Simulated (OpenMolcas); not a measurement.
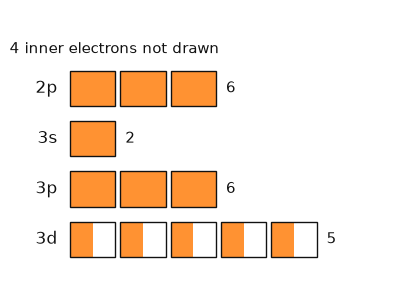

The outer shells of the leading configuration of the lowest level: a box for each of the 2l + 1 orbitals, shaded by the share of the shell that is filled, with the electron count at the right.

Multiconfigurational calculation for Co⁴⁺ (part 1 of 2)

- system: Co⁴⁺, among 3 point charges of −3 e at 1.97 Å, trigonal planar (D3h), whose field is part of the energies.
- method: state-averaged CASSCF, active space 5 electrons in the shell 3d, basis ANO-RCC-VTZP, DKH2 scalar Hamiltonian, spin-orbit coupling by RASSI with atomic mean-field integrals (OpenMolcas)

### Input file
```
&GATEWAY
Coord
1

Co 0.0 0.0 0.0
Basis=ANO-RCC-VTZP
Group=NoSym
NoMove
AngMom=0.0 0.0 0.0
AMFI
XField
3 Angstrom 0
1.970000 0.000000 0.000000 -3.000000
-0.985000 1.706070 0.000000 -3.000000
-0.985000 -1.706070 0.000000 -3.000000
&SEWARD
&RASSCF
FileOrb=start.orb
Symmetry=1
Spin=6
nActEl=5 0 0
Inactive=9
Ras2=5
CIRoot=1 1 1
SDav=1
CIMx=300
Iter=120 100
PrWF=0.3
OrbListing=Nothing
MaxOrb=0
>>> COPY $Project.JobIph JOB001
&RASSCF
FileOrb=start.orb
Symmetry=1
Spin=4
nActEl=5 0 0
Inactive=9
Ras2=5
CIRoot=24 24 1
SDav=24
CIMx=300
Iter=120 100
PrWF=0.3
OrbListing=Nothing
MaxOrb=0
>>> COPY $Project.JobIph JOB002
&RASSCF
FileOrb=start.orb
Symmetry=1
Spin=2
nActEl=5 0 0
Inactive=9
Ras2=5
CIRoot=75 75 1
SDav=75
CIMx=300
Iter=120 100
PrWF=0.3
OrbListing=Nothing
MaxOrb=0
>>> COPY $Project.JobIph JOB003
&RASSI
NrOfJobIphs=3 1 24 75
1
1 2 3 4 5 6 7 8 9 10 11 12 13 14 15 16 17 18 19 20 21 22 23 24
1 2 3 4 5 6 7 8 9 10 11 12 13 14 15 16 17 18 19 20 21 22 23 24 25 26 27
28 29 30 31 32 33 34 35 36 37 38 39 40 41 42 43 44 45 46 47 48 49 50 51
52 53 54 55 56 57 58 59 60 61 62 63 64 65 66 67 68 69 70 71 72 73 74 75
IphNames
JOB001
JOB002
JOB003
EJob
SpinOrbit
DIPRint=1.0
SOCoupling=1000.0
Subsets=2
Property=9
'ANGMOM' 1 'ANGMOM' 2 'ANGMOM' 3 'MLTPL  1' 1 'MLTPL  1' 2 'MLTPL  1' 3
'AMFI' 1 'AMFI' 2 'AMFI' 3
SOProperty=3
'ANGMOM' 1 'ANGMOM' 2 'ANGMOM' 3
```

The file start.orb holds starting orbitals from an earlier step. A driver script formed the levels outside the program, from RASSI's spin-orbit matrix and the active-space energies, averaged over the components of each term or state.

Hardware: 1 thread of Intel Xeon (Sapphire Rapids), 10 GiB of memory available, shared host.

Command:
```bash
OMP_NUM_THREADS=1 MOLCAS_MEM=1689 MOLCAS_PROJECT=a pymolcas a.inp > a.log  # once for each step of the input, in one work folder
```

### Output (extracts)
```
--- SEWARD ---
Basis set label: CO.ANO-RCC...6S5P3D2F1G.

      Electronic valence basis set:
      ------------------
      Associated Effective Charge  27.000000 au
      Associated Actual Charge     27.000000 au
      Nuclear Model: Point charge

      Shell  nPrim  nBasis  Cartesian Spherical Contaminant
         s      21       6        X
         p      15       5        X
         d      10       3                 X
         f       6       2                 X
         g       4       1                 X
                  Relativistic Douglas-Kroll-Hess integrals:
                    - DKH order of Hamiltonian: 2
                    - DKH order of Properties : 0
                  Atomic mean-field integrals
--- RASSCF ---
Wave function specifications:
      -----------------------------

      Number of closed shell electrons          18
      Number of electrons in active shells       5
      Max number of holes in RAS1 space          0
      Max nr of electrons in RAS3 space          0
      Number of inactive orbitals                9
      Number of active orbitals                  5
      Number of secondary orbitals              45
      Spin quantum number                      2.5
      State symmetry                             1
Orbital specifications:
      -----------------------

      Symmetry species                           1
                                                 a
      Frozen orbitals                            0
      Inactive orbitals                          9
      Active orbitals                            5
      RAS1 orbitals                              0
      RAS2 orbitals                              5
      RAS3 orbitals                              0
      Secondary orbitals                        45
      Deleted orbitals                           0
      Number of basis functions                 59
      Number of CSFs                             1
      Number of root(s) required                 1
      Iter CI   SX   CI       RASSCF       Energy    max ROT     max BLB   max BLB  Level Ln srch  Step   QN
          iter iter root      energy       change     param      element    value   shift minimum  type update
 Nr of preliminary CI iterations:   1
      Total energies have been shifted. Add                -1000.00 au
        1   1   10    1  -396.93978302    0.00E+00  -2.24E-01*   8  22 1 -7.36E-01*  0.00   0.00    SX    NO
        2   1   12    1  -397.67899303   -7.39E-01* -3.15E-02    9  23 1  3.49E-01*  0.00   0.00    SX    NO
        3   1   11    1  -397.71165544   -3.27E-02* -2.76E-02    8  22 1 -7.71E-02*  0.00   0.00    SX    NO
        4   1   12    1  -397.71702248   -5.37E-03* -1.45E-02    9  23 1  5.47E-02*  0.00   0.00    SX    NO
        5   1   11    1  -397.71845563   -1.43E-03* -5.44E-03    7  21 1 -2.83E-02*  0.00   0.64    QN   YES
        6   1    9    1  -397.71912089   -6.65E-04* -7.46E-04    7  21 1 -6.89E-04*  0.00   1.03    QN   YES
        7   1    8    1  -397.71912170   -8.11E-07*  4.95E-04   12  16 1  3.93E-04*  0.00   0.72    QN   YES
        8   1    7    1  -397.71912193   -2.26E-07*  1.58E-04   12  17 1 -1.37E-04*  0.00   0.75    QN   YES
        9   1    7    1  -397.71912197   -4.44E-08*  3.35E-05   12  34 1 -3.89E-05   0.00   0.84    QN   YES
       10   1    6    1  -397.71912198   -3.12E-09  -6.64E-06   12  34 1  7.55E-06   0.00   0.84    QN   YES
      Convergence after 10 iterations
       11   1    6    1  -397.71912198   -2.12E-10  -6.64E-06    7  21 1  1.17E-06   0.00   0.84    QN   YES
      Natural orbitals and occupation numbers for root  1
      sym 1:   1.000000   1.000000   1.000000   1.000000   1.000000
::    RASSCF root number  1 Total energy:  -1397.71912198
--- RASSCF ---
Wave function specifications:
      -----------------------------

      Number of closed shell electrons          18
      Number of electrons in active shells       5
      Max number of holes in RAS1 space          0
      Max nr of electrons in RAS3 space          0
      Number of inactive orbitals                9
      Number of active orbitals                  5
      Number of secondary orbitals              45
      Spin quantum number                      1.5
      State symmetry                             1
Orbital specifications:
      -----------------------

      Symmetry species                           1
                                                 a
      Frozen orbitals                            0
      Inactive orbitals                          9
      Active orbitals                            5
      RAS1 orbitals                              0
      RAS2 orbitals                              5
      RAS3 orbitals                              0
      Secondary orbitals                        45
      Deleted orbitals                           0
      Number of basis functions                 59
      Number of CSFs                            24
      Number of root(s) required                24
      Iter CI   SX   CI       RASSCF       Energy    max ROT     max BLB   max BLB  Level Ln srch  Step   QN
          iter iter root      energy       change     param      element    value   shift minimum  type update
 Nr of preliminary CI iterations:   1
      Total energies have been shifted. Add                -1000.00 au
        1   1   11    0  -397.47302283    0.00E+00   1.41E-02   14  31 1 -2.62E-02*  0.00   0.00    SX    NO
        2   1   11    0  -397.47426875   -1.25E-03* -5.56E-03    8  21 1 -2.29E-02*  0.00   0.00    SX    NO
        3   1   10    0  -397.47447376   -2.05E-04* -3.45E-03    8  21 1  1.02E-02*  0.00   0.00    SX    NO
        4   1   10    0  -397.47453500   -6.12E-05* -1.93E-03    7  23 1 -6.04E-03*  0.00   0.00    SX    NO
        5   1    9    0  -397.47455446   -1.95E-05* -7.02E-04    7  23 1  3.36E-03*  0.00   0.64    QN   YES
        6   1    5    0  -397.47456343   -8.97E-06*  5.65E-05   12  16 1  2.70E-05   0.00   1.00    QN   YES
        7   1    5    0  -397.47456343   -8.37E-11   2.74E-05   12  16 1 -2.55E-05   0.00   0.51    QN   YES
      Convergence after  7 iterations
        8   1    5    0  -397.47456343   -1.27E-09   2.74E-05   12  34 1 -8.66E-07   0.00   0.51    QN   YES
      Natural orbitals and occupation numbers for root  1
      sym 1:   0.755987   1.244013   1.000000   1.244013   0.755987
      Natural orbitals and occupation numbers for root  2
      sym 1:   0.755937   1.244063   1.000000   1.244063   0.755937
      Natural orbitals and occupation numbers for root  3
      sym 1:   0.630063   1.000000   1.369937   1.000000   1.000000
::    RASSCF root number  1 Total energy:  -1397.53493934
::    RASSCF root number  2 Total energy:  -1397.53491710
::    RASSCF root number  3 Total energy:  -1397.53425978
::    RASSCF root number  4 Total energy:  -1397.53425978
::    RASSCF root number  5 Total energy:  -1397.52988094
::    RASSCF root number  6 Total energy:  -1397.52988094
::    RASSCF root number  7 Total energy:  -1397.52745319
::    RASSCF root number  8 Total energy:  -1397.52392847
::    RASSCF root number  9 Total energy:  -1397.52392847
::    RASSCF root number 10 Total energy:  -1397.51380717
::    RASSCF root number 11 Total energy:  -1397.51380717
::    RASSCF root number 12 Total energy:  -1397.49443840
::    RASSCF root number 13 Total energy:  -1397.49143114
::    RASSCF root number 14 Total energy:  -1397.49143113
::    RASSCF root number 15 Total energy:  -1397.47702725
::    RASSCF root number 16 Total energy:  -1397.46733371
::    RASSCF root number 17 Total energy:  -1397.46733371
::    RASSCF root number 18 Total energy:  -1397.39689327
::    RASSCF root number 19 Total energy:  -1397.38776936
::    RASSCF root number 20 Total energy:  -1397.38776936
::    RASSCF root number 21 Total energy:  -1397.38515197
::    RASSCF root number 22 Total energy:  -1397.38514377
::    RASSCF root number 23 Total energy:  -1397.37836848
::    RASSCF root number 24 Total energy:  -1397.37836848
--- RASSCF ---
Wave function specifications:
      -----------------------------

      Number of closed shell electrons          18
      Number of electrons in active shells       5
      Max number of holes in RAS1 space          0
      Max nr of electrons in RAS3 space          0
      Number of inactive orbitals                9
      Number of active orbitals                  5
      Number of secondary orbitals              45
      Spin quantum number                      0.5
      State symmetry                             1
Orbital specifications:
      -----------------------

      Symmetry species                           1
                                                 a
      Frozen orbitals                            0
      Inactive orbitals                          9
      Active orbitals                            5
      RAS1 orbitals                              0
      RAS2 orbitals                              5
      RAS3 orbitals                              0
      Secondary orbitals                        45
      Deleted orbitals                           0
      Number of basis functions                 59
      Number of CSFs                            75
      Number of root(s) required                75
      Iter CI   SX   CI       RASSCF       Energy    max ROT     max BLB   max BLB  Level Ln srch  Step   QN
          iter iter root      energy       change     param      element    value   shift minimum  type update
 Nr of preliminary CI iterations:   1
      Total energies have been shifted. Add                -1000.00 au
        1   1   11    0  -397.32875514    0.00E+00  -8.08E-03   13  30 1 -1.52E-02*  0.00   0.00    SX    NO
        2   1   10    0  -397.32920673   -4.52E-04*  3.09E-03    8  21 1 -1.39E-02*  0.00   0.00    SX    NO
        3   1   10    0  -397.32928064   -7.39E-05*  1.91E-03    8  21 1  6.17E-03*  0.00   0.00    SX    NO
        4   1    9    0  -397.32930291   -2.23E-05*  1.05E-03    7  23 1 -3.67E-03*  0.00   0.00    SX    NO
        5   1    9    0  -397.32930998   -7.07E-06*  3.81E-04    7  23 1  2.04E-03*  0.00   0.64    QN   YES
        6   1    4    0  -397.32931325   -3.28E-06* -1.32E-05   12  16 1  6.30E-06   0.00   1.00    QN   YES
        7   1    4    0  -397.32931325   -3.59E-11  -6.01E-06   12  16 1 -5.28E-06   0.00   0.54    QN   YES
      Convergence after  7 iterations
        8   1    4    0  -397.32931325   -9.16E-11  -6.01E-06    7  23 1 -1.47E-07   0.00   0.54    QN   YES
      Natural orbitals and occupation numbers for root  1
      sym 1:   1.102489   1.093531   0.850746   1.102489   0.850746
      Natural orbitals and occupation numbers for root  2
      sym 1:   1.049664   1.113768   0.849888   1.157422   0.829259
      Natural orbitals and occupation numbers for root  3
      sym 1:   1.049657   1.157422   0.849957   1.113768   0.829196
::    RASSCF root number  1 Total energy:  -1397.44955622
::    RASSCF root number  2 Total energy:  -1397.44948587
::    RASSCF root number  3 Total energy:  -1397.44948587
::    RASSCF root number  4 Total energy:  -1397.44943524
::    RASSCF root number  5 Total energy:  -1397.44943524
::    RASSCF root number  6 Total energy:  -1397.44925333
::    RASSCF root number  7 Total energy:  -1397.44923164
::    RASSCF root number  8 Total energy:  -1397.44810538
::    RASSCF root number  9 Total energy:  -1397.44810538
::    RASSCF root number 10 Total energy:  -1397.44537729
::    RASSCF root number 11 Total energy:  -1397.44537729
::    RASSCF root number 12 Total energy:  -1397.44404746
::    RASSCF root number 13 Total energy:  -1397.44404744
::    RASSCF root number 14 Total energy:  -1397.41833535
::    RASSCF root number 15 Total energy:  -1397.41833535
::    RASSCF root number 16 Total energy:  -1397.41342678
::    RASSCF root number 17 Total energy:  -1397.41342678
::    RASSCF root number 18 Total energy:  -1397.41306761
::    RASSCF root number 19 Total energy:  -1397.41301643
::    RASSCF root number 20 Total energy:  -1397.41159757
::    RASSCF root number 21 Total energy:  -1397.41047148
::    RASSCF root number 22 Total energy:  -1397.40716320
::    RASSCF root number 23 Total energy:  -1397.40716320
::    RASSCF root number 24 Total energy:  -1397.40394294
::    RASSCF root number 25 Total energy:  -1397.40394294
::    RASSCF root number 26 Total energy:  -1397.40333628
::    RASSCF root number 27 Total energy:  -1397.40333628
::    RASSCF root number 28 Total energy:  -1397.40057743
::    RASSCF root number 29 Total energy:  -1397.40055904
::    RASSCF root number 30 Total energy:  -1397.39416880
```

(Continued in part 2.) Outcome of the run: converged.

Run time: the OpenMolcas run behind this took 38 s (wall time) on one thread of Intel Xeon Platinum 8488C (Sapphire Rapids). The machine was shared with other jobs, which can slow a run.
